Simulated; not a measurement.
# Be on the Mg site in MgF₂: how the atoms around it move

Be on the Mg site in MgF₂, a crystal with space group P4₂/mnm: charge state −1, in a supercell of 72 atoms whose total spin moment was set to 1 μB. The atoms were relaxed with PBEsol.

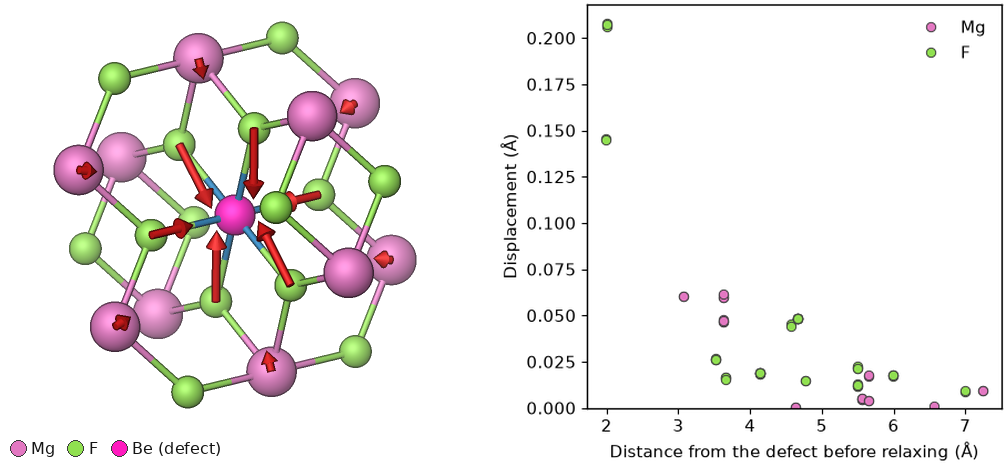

Left: the surroundings of the defect before relaxing, with arrows 7 times as long as the displacements. Right: how far each other atom moves.

The nearest neighbours of the Be atom are six F. Their distance from it shrinks from 2.00 to 1.82 Å on average. The largest displacement of another atom is 0.21 Å; beyond 4.6 Å, half the shortest distance between a defect and its periodic image, no atom moves by more than 0.05 Å.

Measured cost: 2 min on 4 threads of Arm Neoverse V2, shared host (relaxation of atoms, PBEsol, spin-polarised, Mg23BeF48, 72 atoms, charge -1, k-mesh 1×1×1, cutoff 420 eV).
